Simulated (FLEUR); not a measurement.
**A series of single points on TiPd₂**

System: TiPd₂ (3 atoms in the cell).
Method: Kohn-Sham DFT of a periodic cell, PBEsol, all-electron, no spin polarisation (FLEUR MaX-R8.1 (later development tree)).

The 7 runs differ only in the geometry, by an even scaling of the cell at fixed fractional positions. The structure derives from a Materials Project entry.

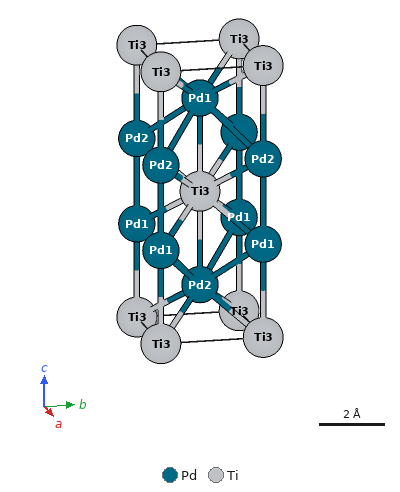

Figure 1. The structure of run 4 (ball-and-stick view of the cell 2 times as large as that of the calculation, set on its symmetry axes, seen slightly off an axis; atoms are numbered from 1 in the order of the input). An atom can appear more than once, as a periodic image.

### Input of run 4
```
<?xml version="1.0" encoding="UTF-8" standalone="no"?>
<fleurInput fleurInputVersion="0.39">
   <comment>
      TiPd2                                                                                               
   </comment>
   <calculationSetup>
      <cutoffs Kmax="4.67" Gmax="14.5" GmaxXC="14.5" numbands="0"/>
      <scfLoop itmax="60" minDistance="0.00001" maxIterBroyd="15" imix="Anderson" alpha="0.05" precondParam="0.0" spinf="2.0" sdNocoIR="T"/>
      <coreElectrons ctail="T" frcor="F" kcrel="0" coretail_lmax="0"/>
      <xcFunctional name="PBEs" relativisticCorrections="F"/>
      <magnetism jspins="1"/>
      <soc l_soc="F" theta="0.0" phi="0.0" spav="F"/>
      <expertModes spex="0" secvar="F"/>
      <geometryOptimization l_f="T" forcealpha="1.0" forcemix="BFGS" epsdisp="0.0005" epsforce="0.0002"/>
      <ldaU l_linMix="F" mixParam="0.05" spinf="1.0"/>
   </calculationSetup>
   <cell>
      <bzIntegration valenceElectrons="48.0" mode="hist" fermiSmearingEnergy="0.00183747">
         <kPointListSelection listName="default-1"/>
         <!-- k-points included here -->
         <xi:include xmlns:xi="http://www.w3.org/2001/XInclude" href="kpts.xml"> </xi:include>
      </bzIntegration>
      <!-- symmetry operations included here -->
      <xi:include xmlns:xi="http://www.w3.org/2001/XInclude" href="sym.xml"> </xi:include>
      <bulkLattice scale="1.0">
         <bravaisMatrix>
            <row-1>   -3.0942337769677906     3.0942337769677906     8.2925585409318305</row-1>
            <row-2>    3.0942337769677906    -3.0942337769677906     8.2925585409318305</row-2>
            <row-3>    3.0942337769677906     3.0942337769677906    -8.2925585409318305</row-3>
         </bravaisMatrix>
      </bulkLattice>
   </cell>
   <atomSpecies>
      <species name="Palladium (Pd)" element="Pd" atomicNumber="46">
         <mtSphere radius="2.34" gridPoints="797" logIncrement="0.016"/>
         <atomicCutoffs lmax="10" lnonsphr="10"/>
         <electronConfig flipSpins="F">
            <coreConfig>(1s1/2) (2s1/2) (2p1/2) (2p3/2) (3s1/2) (3p1/2) (3p3/2) (3d3/2) (3d5/2)</coreConfig>
            <valenceConfig>(4s1/2) (4p1/2) (4p3/2) (5s1/2) (4d3/2) (4d5/2)</valenceConfig>
            <stateOccupation state="(5s1/2)" spinUp="0.500000" spinDown="0.500000"/>
            <stateOccupation state="(4d3/2)" spinUp="1.800000" spinDown="1.800000"/>
            <stateOccupation state="(4d5/2)" spinUp="2.700000" spinDown="2.700000"/>
         </electronConfig>
         <energyParameters s="5" p="5" d="4" f="4"/>
         <lo type="SCLO" l="0" n="4" eDeriv="0"/>
         <lo type="SCLO" l="1" n="4" eDeriv="0"/>
         <lo type="SCLO" l="1" n="4" eDeriv="1"/>
         <lo type="SCLO" l="2" n="4" eDeriv="2"/>
         <lo type="SCLO" l="3" n="4" eDeriv="2"/>
      </species>
      <species name="Titanium (Ti)" element="Ti" atomicNumber="22">
         <mtSphere radius="2.1" gridPoints="717" logIncrement="0.017"/>
         <atomicCutoffs lmax="9" lnonsphr="9"/>
         <electronConfig flipSpins="F">
            <coreConfig>(1s1/2) (2s1/2) (2p1/2) (2p3/2)</coreConfig>
            <valenceConfig>(3s1/2) (3p1/2) (3p3/2) (4s1/2) (3d3/2) (3d5/2)</valenceConfig>
            <stateOccupation state="(3d3/2)" spinUp="0.400000" spinDown="0.400000"/>
            <stateOccupation state="(3d5/2)" spinUp="0.600000" spinDown="0.600000"/>
         </electronConfig>
         <energyParameters s="4" p="4" d="3" f="4"/>
         <lo type="SCLO" l="0" n="3" eDeriv="0"/>
         <lo type="SCLO" l="1" n="3" eDeriv="0"/>
         <lo type="SCLO" l="1" n="3" eDeriv="1"/>
         <lo type="SCLO" l="2" n="3" eDeriv="2"/>
         <lo type="SCLO" l="3" n="4" eDeriv="2"/>
      </species>
   </atomSpecies>
   <atomGroups>
      <atomGroup species="Palladium (Pd)">
         <relPos label="                   1">.3431350000 .3431350000 .0000000000</relPos>
         <relPos label="                   2">-.3431350000 -.3431350000 .0000000000</relPos>
         <force calculate="T" relaxXYZ="TTT"/>
      </atomGroup>
      <atomGroup species="Titanium (Ti)">
         <relPos label="                   3">.0000000000 .0000000000 .0000000000</relPos>
         <force calculate="T" relaxXYZ="TTT"/>
      </atomGroup>
   </atomGroups>
   <output dos="F" band="F" slice="F">
      <checks vchk="F" cdinf="F"/>
      <bandDOS minEnergy="-.5*Htr" maxEnergy="0.5*Htr" sigma="0.015" storeEVData="T"/>
      <vacuumDOS vacdos="F" integ="F" star="F" nstars="0" locx1="0.0" locy1="0.0" locx2="0.0" locy2="0.0" nstm="0" tworkf="0.0"/>
      <unfoldingBand unfoldBand="F" supercellX="1" supercellY="1" supercellZ="1"/>
      <plotting iplot="0" polar="F">
         <plot TwoD="T" vec1="  1.0  0.0  0.0" vec2="  0.0  1.0  0.0" vec3="  0.0  0.0  1.0" zero="  0.0  0.0  0.0" file="plot"/>
      </plotting>
      <chargeDensitySlicing numkpt="0" minEigenval="0.0" maxEigenval="0.0" nnne="0" pallst="F"/>
      <specialOutput eonly="F"/>
      <moessbauerParams electricFieldGradient="T" isomerShift="T" coreHyperfine="T" valenceHyperfine="T"/>
      <magneticCircularDichroism mcd="F" energyLo="-10.0" energyUp="0.0"/>
   </output>
  <!-- We include the file relax.xml here to enable relaxations (see documentation) -->
  <xi:include xmlns:xi="http://www.w3.org/2001/XInclude" href="relax.xml"> <xi:fallback/> </xi:include>
</fleurInput>
```

Command:
```bash
inpgen -f crystal.txt -profile fastHighL; fleur_MPI
```

Lattice vectors (Å) and fractional positions of run 4:
```
  -1.637398    1.637398    4.388233
   1.637398   -1.637398    4.388233
   1.637398    1.637398   -4.388233
Pd  0.343135  0.343135 -0.000000
Pd  0.656865  0.656865  0.000000
Ti  0.000000  0.000000  0.000000
```

Run 3 has the same physical settings and fractional positions; its lattice vectors (Å) are:
```
  -1.626408    1.626408    4.358781
   1.626408   -1.626408    4.358781
   1.626408    1.626408   -4.358781
```

### Results, with one run withheld

```csv
run,volume per atom (Å³),"free energy per atom, from the lowest run given (meV)"
1,14.746,0.39
2,15.059,0.00
3,15.373,?
4,15.687,20.26
5,16.001,39.33
6,16.314,63.41
7,16.628,91.95
```

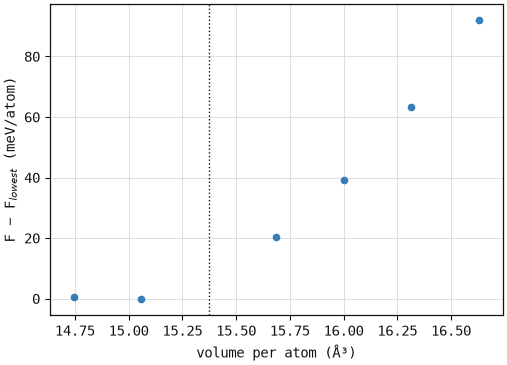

Figure 2. Free energy per atom of the runs given; the dotted line marks run 3.

Estimate the energy of run 3 from the others.

A cubic polynomial in V^(−2/3) (the Birch–Murnaghan form), fitted to the 6 runs given, misses them by at most 0.02 meV per atom. With x = V^(−2/3) − 0.15938 Å⁻², it reads F = 21.811 − 7947.6 x + 6.8818e+05 x² + 1.9061e+06 x³ (meV per atom). At run 3 it gives 6.89 meV per atom, and the run itself gives 6.91. The fit has its minimum at 14.917 Å³ per atom, where V d²F/dV² gives 187 GPa. Cell shape and fractional positions are held, so this is the stiffness under even scaling; the relaxed bulk modulus wasn't computed.

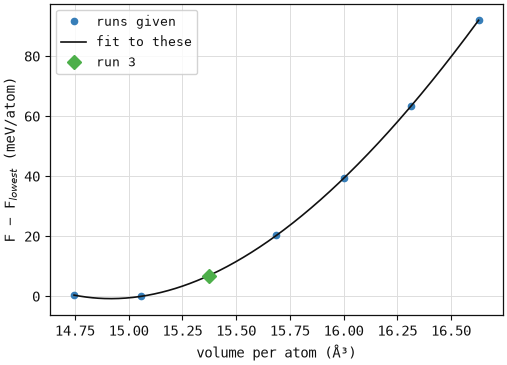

Figure 3. The fit and the withheld run.

### Output (run 3)
```
Welcome to FLEUR        (www.flapw.de)
      MaX-Release 8.1          (www.max-centre.eu)

 ========== k-point set info ==========
 Selected k-point list: default-1
 k-point list type: mesh
 11 x 11 x 11
 Number of k points: 126

 ------------Calculation Setup---------------------------
 Number of MPI-tasks      :            1
 Number of PE/node        :            1
 Number of OMP-threads    :            1
 Most efficient MPI parallelization for:
           1           2           3           6           7           9          14          18          21          42          63         126
 Additional eigenvalue parallelization possible
 Number of basis functions:          662
 Approximate size of matrices (H+S) per k-point:         0.007 GB
 --------------------------------------------------------

 Iteration:     1   Distance:      17.95169878 me/bohr^3

 Iteration:     2   Distance:      13.39583820 me/bohr^3

 Iteration:     3   Distance:       7.98106694 me/bohr^3

 Iteration:     4   Distance:       4.46672080 me/bohr^3

 Iteration:     5   Distance:       4.12957106 me/bohr^3

 Iteration:     6   Distance:       2.15369872 me/bohr^3

 Iteration:     7   Distance:       0.63360456 me/bohr^3

 Iteration:     8   Distance:       0.18824018 me/bohr^3

 Iteration:     9   Distance:       0.19192089 me/bohr^3

 Iteration:    10   Distance:       0.04475180 me/bohr^3

 Iteration:    11   Distance:       0.02618872 me/bohr^3

 Iteration:    12   Distance:       0.01019567 me/bohr^3

 Iteration:    13   Distance:       0.00405884 me/bohr^3

 Iteration:    14   Distance:       0.00041628 me/bohr^3

 Iteration:    15   Distance:       0.00023136 me/bohr^3

 Iteration:    16   Distance:       0.00016599 me/bohr^3

 Iteration:    17   Distance:       0.00008948 me/bohr^3

 Iteration:    18   Distance:       0.00002361 me/bohr^3

 Iteration:    19   Distance:       0.00000547 me/bohr^3

 ********************************************************************
 Run finished successfully
 Stop message:
   all done
 ********************************************************************
```

Wall time of the runs with 3 atoms in the input: PBEsol equation of state (6 runs), 5.4 to 6.5 min each; PBEsol single point, 10 min. They ran on one thread of Arm Neoverse V2. Each time covers all that its run computed. The hosts were shared, so the times are rough.
